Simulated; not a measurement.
Single-point calculation, with input and output: YbCu$_{4}$Ag

YbCu$_{4}$Ag (6 atoms in the cell), computed with DFT PBEsol, scalar-relativistic, plane waves, PAW, no spin polarisation.

The structure derives from a Materials Project entry. Figures and captions count atoms from 1; the log counts them from 0 in places.

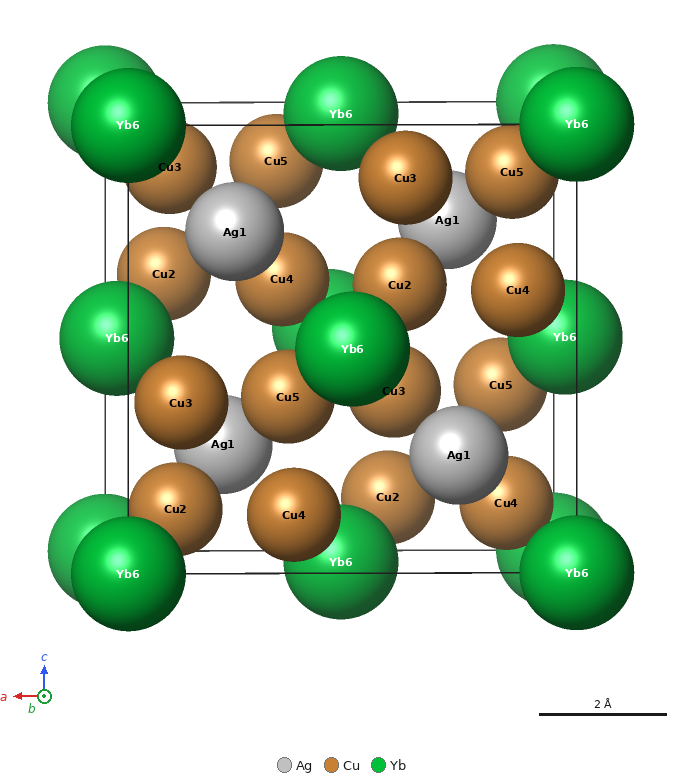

Fig. 1: The structure as given in the input (spheres-only view of the cell 4 times as large as that of the calculation, set on its symmetry axes, seen at an oblique angle; atoms are numbered from 1 in the order of the input). An atom can appear more than once, as a periodic image.

## The input
```yaml
crystal:
  lattice:
    - [0.0, 3.55886526, 3.55886526]
    - [3.55886526, 0.0, 3.55886526]
    - [3.55886526, 3.55886526, 0.0]
  atoms:
    - { symbol: Ag, position: [0.25, 0.25, 0.25] }
    - { symbol: Cu, position: [0.62450433, 0.12648701, 0.62450433] }
    - { symbol: Cu, position: [0.62450433, 0.62450433, 0.12648701] }
    - { symbol: Cu, position: [0.62450433, 0.62450433, 0.62450433] }
    - { symbol: Cu, position: [0.12648701, 0.62450433, 0.62450433] }
    - { symbol: Yb, position: [0.0, 0.0, 0.0] }
basis:
  ecutwfc: 420
kpoints:
  mp_grid: { grid: [4, 4, 4] }
hamiltonian:
  xc: pbesol
scf:
  occupations: { method: gaussian, width: 0.1 }
output:
  forces: true
  stress: true
  eigenvalues: true
```

Run as:
```bash
dft run input.yaml --threads 8 --pin off --max-ram 14336MiB --backend cpu --events-out ev --progress --plain --runs-dir out
```

## Output
```
Engine: dft, aarch64-unknown-linux-gnu
Pseudopotentials: kind: paw
Pseudopotential: Ag, paw, valence charge 19, recommended cutoff 420 eV (normal), Ag.paw
Pseudopotential: Cu, paw, valence charge 19, recommended cutoff 420 eV (normal), Cu.paw
Pseudopotential: Yb, paw, valence charge 24, recommended cutoff 420 eV (normal), Yb.paw
Functional definition: PBEsol
  exchange = pbesol_x
  correlation = pbesol_c
Crystal: 6 atoms, lattice volume = 90.150 Å³
Basis set: ecut = 420 eV, 1807 PW (Γ), exchange–correlation on 72×72×72 points (8 copies of the dense FFT grid, shifted against one another)
Bands: 72, of which v1, the nominal top of the filled ones, is band 60 counted from 1 (59 counted from 0)
Symmetry: 24 space group operations
Space group: F-43m (ITA 216), of the structure as read, at distance tolerance 4.5e-5 Å
k-points: 8 of 64 (time reversal used)
Non-local potential: Ag, projectors of the file, l = 0: 3, l = 1: 2, l = 2: 2, l = 3: 1
Non-local potential: Cu, projectors of the file, l = 0: 3, l = 1: 2, l = 2: 3, l = 3: 1
Non-local potential: Yb, projectors of the file, l = 0: 3, l = 1: 2, l = 2: 2, l = 3: 3
PAW form: soft (Blöchl's): semilocal exchange-correlation on the pseudo side does not see the compensation charge
PAW frozen core: Ag, regenerated for the run's functional, and the local potential with it (the file was generated under x = pbe(κ = 0.804, μ = 0.2195149727645171), c = pbe(β = 0.06672455060314922))
PAW frozen core: Cu, regenerated for the run's functional, and the local potential with it (the file was generated under x = pbe(κ = 0.804, μ = 0.2195149727645171), c = pbe(β = 0.06672455060314922))
PAW frozen core: Yb, regenerated for the run's functional, and the local potential with it (the file was generated under x = pbe(κ = 0.804, μ = 0.2195149727645171), c = pbe(β = 0.06672455060314922))
PAW one-centre angular grid: Ag, 590 points (default); XC on 64 Gauss nodes
PAW one-centre angular grid: Cu, 590 points (default); XC on 64 Gauss nodes
PAW one-centre angular grid: Yb, 590 points (default); XC on 64 Gauss nodes
Initial density: superposition of atomic densities (neutral atoms: chi_scale 0, normalization atom), corrected by the library's trained network
Initial wavefunctions: pseudopotential atomic-orbital guess
Functional: x = pbesol(κ = 0.804, μ = 0.12345679012345678), c = pbesol(β = 0.046)
SCF iter   1: F=—  HF=-47554.667080 eV  |F-HF|=—  |Δ(HF+E_count)|=         —  Δρ=2.13e-2  dr2=3.16e-1  ethr=1.77e-3  ⟨swp⟩=5.1  Hψ=2291  notcnv=0  defer=11
preconditioner: auto → Kerker (q_TF=auto, 2.858 Å⁻¹)  [metal: Δε(μ)=0.048 eV  Ē_g=9.714 eV  σ=0.100 eV  W_gap=0.26  n_scr=26 (ndim 8)  ℏωp=34.3 eV  f_vac=0.000  D(μ)=11.47/eV (n_scr^D=168)]
SCF iter   2: F=—  HF=-47554.630600 eV  |F-HF|=—  |Δ(HF+E_count)|=   3.65e-2  Δρ=3.95e-3  dr2=1.84e-2  ethr=2.66e-4  ⟨swp⟩=2.1  Hψ=1160  notcnv=0  defer=37
SCF iter   3: F=—  HF=-47554.628481 eV  |F-HF|=—  |Δ(HF+E_count)|=   2.12e-3  Δρ=2.60e-3  dr2=7.99e-3  ethr=1.55e-5  ⟨swp⟩=1.6  Hψ=552  notcnv=0  defer=37
SCF iter   4: F=—  HF=-47554.627283 eV  |F-HF|=—  |Δ(HF+E_count)|=   1.20e-3  Δρ=3.64e-4  dr2=1.78e-4  ethr=6.72e-6  ⟨swp⟩=2.1  Hψ=811  notcnv=0  defer=37
SCF iter   5: F=—  HF=-47554.627384 eV  |F-HF|=—  |Δ(HF+E_count)|=   1.01e-4  Δρ=2.27e-4  dr2=3.78e-5  ethr=1.50e-7  ⟨swp⟩=2.0  Hψ=1010  notcnv=0  defer=37
SCF iter   6: F=—  HF=-47554.627372 eV  |F-HF|=—  |Δ(HF+E_count)|=   1.20e-5  Δρ=7.48e-5  dr2=8.05e-6  ethr=3.18e-8  ⟨swp⟩=2.0  Hψ=855  notcnv=0  defer=37
SCF iter   7: F=—  HF=-47554.627371 eV  |F-HF|=—  |Δ(HF+E_count)|=   1.43e-6  Δρ=2.70e-5  dr2=1.33e-6  ethr=6.77e-9  ⟨swp⟩=2.0  Hψ=998  notcnv=0  defer=37
SCF iter   8: F=—  HF=-47554.627371 eV  |F-HF|=—  |Δ(HF+E_count)|=   2.85e-7  Δρ=6.72e-6  dr2=8.16e-8  ethr=8.40e-11  ⟨swp⟩=9.6  Hψ=3357  notcnv=0
SCF iter   9: F=-47554.627371 eV  HF=-47554.627371 eV  |F-HF|=3.86e-9  |Δ(HF+E_count)|=   1.79e-8  Δρ=1.96e-6  dr2=4.88e-9  ethr=6.86e-11  ⟨swp⟩=4.1  Hψ=2005  notcnv=0
SCF 1 converged in 9 iterations: F = -47554.627371 eV  dr2 = 4.88e-9
  greatest PAW one-centre occupation: 1.001 electrons in one spin orbital (limit 2), on the Ag atom at site 0 (counted from 0), in its partial waves of l = 0
SCF converged after 9 iterations
Free energy (F): -47554.627371 eV
Harris-Foulkes:  -47554.627371 eV  (|F-HF|=3.86e-9)
Internal energy: -47554.569472 eV  (E = F + TS)
E sigma→0 (E₀):  -47554.598422 eV
Entropy (-TS):   -0.057898 eV (-9.650 meV/atom)
Fermi energy:    16.369252 eV
--- Per-component energies (eV) ---
  E_band       = -1602.002592
  E_kinetic    = 2089.409050
  E_local      = -24527.035722  (includes V_loc(G=0)·N_el)
  E_nonlocal   = 2184.752567
  E_hartree    = 10815.211334
  E_xc         = -705.163496
  E_vxc        = -903.028176  (∫ρ·V_xc dr)
  E_paw        = -17565.632587  (= ΣΔE_a)
  E_vpaw       = -2076.523639  (= ΣTr[D̂ρ^β])
  E_aug_tail   = 0.001159  (compensation charges beyond the density's cutoff)
  E_ewald      = -19848.388519
  E_core_change = 2.276742  (= ΣΔE_core)
  E_smearing   = -0.057898  (= −TS)
  E_closure    = -0.000000  (closes the sum)
  Σ components = -47554.627371   (vs F -47554.627371, Δ=0.00e0)
--- Forces (eV/Å), atoms counted from 1 ---
  atom   1  Ag     0.00000000    -0.00000000     0.00000000
  atom   2  Cu    -0.01358377     0.01358377    -0.01358377
  atom   3  Cu    -0.01358377    -0.01358377     0.01358377
  atom   4  Cu     0.01358377     0.01358377     0.01358377
  atom   5  Cu     0.01358377    -0.01358377    -0.01358377
  atom   6  Yb     0.00000000     0.00000000    -0.00000000
  max |Σ_I F_I| component: 3.82e-17 eV/Å
--- Stress (GPa, compression-positive) ---
       -4.419064      -0.000000       0.000000
        0.000000      -4.419064      -0.000000
        0.000000      -0.000000      -4.419064
  P = ⅓ Tr σ = -4.4191 GPa (-44.191 kbar)
--- Band table (eV; the first three rows and the last of 8) ---
  k-point 0: bands = ["-96.1639", "-96.1524", "-96.1524", "-96.1524", "-75.8581", "-53.7625", "-53.7024", "-53.7024", "-53.7024", "-53.6822", "-53.6822", "-53.6455", "-53.6455", "-53.6455", "-53.6435", "-53.6435", "-53.6435", "-39.3415", "-39.3415", "-39.3415", "-34.9372", "-7.2696", "-7.2696", "-7.2696", "7.8792", "11.2152", "11.2152", "11.2152", "11.4388", "11.4534", "11.4534", "12.3237", "12.3237", "12.3237", "12.6447", "12.6447", "12.6447", "12.6451", "12.6451", "13.8445", "13.8445", "13.8445", "13.9198", "13.9198", "13.9387", "13.9387", "13.9387", "14.6267", "14.6267", "14.6267", "15.5857", "15.8136", "15.8136", "15.8136", "15.9002", "15.9002", "15.9002", "16.2239", "16.2239", "16.2239", "16.3143", "18.2321", "18.2321", "20.1681", "20.1681", "20.1681", "20.2607", "23.5964", "23.5964", "23.5964", "25.5991", "25.7915"]
  k-point 1: bands = ["-96.1627", "-96.1536", "-96.1524", "-96.1524", "-75.8581", "-53.7531", "-53.7000", "-53.6986", "-53.6986", "-53.6793", "-53.6793", "-53.6554", "-53.6517", "-53.6517", "-53.6455", "-53.6440", "-53.6440", "-39.3416", "-39.3415", "-39.3415", "-34.9370", "-7.2788", "-7.2702", "-7.2702", "8.5120", "11.1077", "11.1420", "11.1420", "11.4959", "11.4959", "11.6249", "12.0915", "12.4100", "12.4100", "12.6217", "12.6652", "12.6652", "12.9314", "12.9314", "13.5639", "13.6589", "13.6589", "13.8292", "13.8403", "13.8403", "13.9857", "13.9857", "14.1850", "14.2070", "14.2070", "14.6266", "15.6909", "15.8519", "15.8519", "15.9014", "15.9016", "15.9016", "15.9069", "16.4167", "16.4167", "16.6006", "18.1854", "18.1854", "20.2836", "20.6179", "20.6179", "21.3864", "23.1999", "23.1999", "23.7614", "25.7718", "25.7718"]
  k-point 2: bands = ["-96.1610", "-96.1553", "-96.1524", "-96.1524", "-75.8581", "-53.7423", "-53.6951", "-53.6951", "-53.6918", "-53.6746", "-53.6683", "-53.6683", "-53.6662", "-53.6662", "-53.6455", "-53.6440", "-53.6440", "-39.3416", "-39.3415", "-39.3415", "-34.9368", "-7.2878", "-7.2707", "-7.2707", "9.8019", "10.4555", "11.1386", "11.1386", "11.3872", "11.4609", "11.4609", "12.2705", "12.5232", "12.5232", "12.5275", "12.8929", "12.8929", "12.9486", "13.2349", "13.2349", "13.3360", "13.3360", "13.4290", "13.5974", "13.5974", "13.8141", "13.9376", "13.9376", "13.9697", "13.9697", "14.6266", "15.5954", "15.8452", "15.8452", "15.9051", "15.9051", "15.9135", "15.9200", "16.4652", "16.6491", "16.6491", "18.5459", "18.5459", "19.3784", "19.9643", "19.9643", "24.3614", "24.6903", "24.6903", "24.7030", "24.8835", "24.8835"]
  k-point 7: bands = ["-96.1585", "-96.1578", "-96.1524", "-96.1524", "-75.8581", "-53.7211", "-53.7177", "-53.6858", "-53.6849", "-53.6741", "-53.6715", "-53.6693", "-53.6679", "-53.6529", "-53.6529", "-53.6517", "-53.6515", "-39.3416", "-39.3415", "-39.3415", "-34.9367", "-7.2811", "-7.2799", "-7.2746", "10.4117", "10.5070", "11.1762", "11.3006", "11.4551", "11.6623", "11.9255", "12.0354", "12.2253", "12.6689", "12.6692", "12.6761", "12.9601", "13.0133", "13.0478", "13.0965", "13.1870", "13.2255", "13.3836", "13.6226", "13.6772", "13.6842", "13.8280", "13.8898", "13.9993", "14.1508", "14.2063", "14.5926", "14.8082", "15.8720", "15.9003", "15.9039", "15.9092", "15.9182", "15.9228", "15.9371", "17.9067", "18.7642", "19.0071", "19.3471", "20.4465", "21.4204", "23.1358", "23.8860", "24.4714", "25.0431", "25.3524", "25.4608"]
```

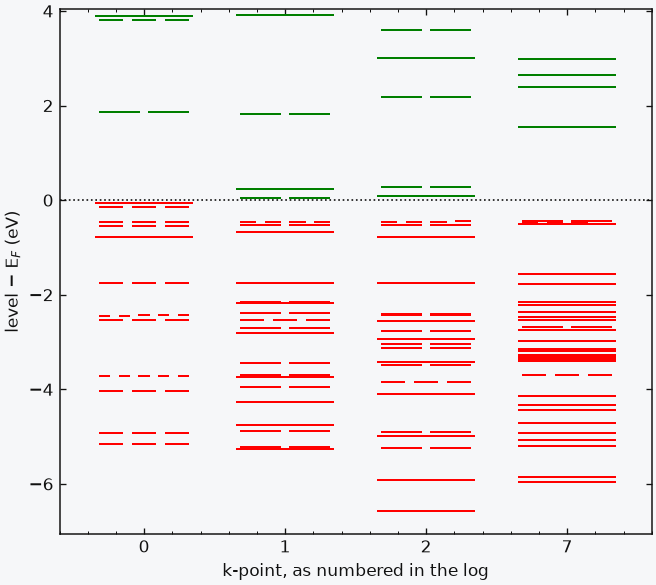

Fig. 2: Kohn–Sham levels near the Fermi level (dotted) at the few k-points that the log prints; levels within 0.02 eV of each other stand side by side. The system is metallic on the full mesh.

## Key numbers

| quantity | value |
| --- | --- |
| outcome | converged |
| space group (tolerance 0.01 Å) | F-43m (216) |
| electrons treated | 119 |
| free energy | −47554.6274 eV |
| Fermi energy | 16.369 eV |
| gap on the k-point mesh | none (metallic) |
| pressure | −4.42 GPa |
| largest force (length of the vector) | 0.024 eV/Å |
| hardware | 8 threads of Arm Neoverse V2, 24 GiB of memory available, shared host |
| wall time | 1.2 s (CPU time 7 s) |
| peak memory | 0.53 GiB |
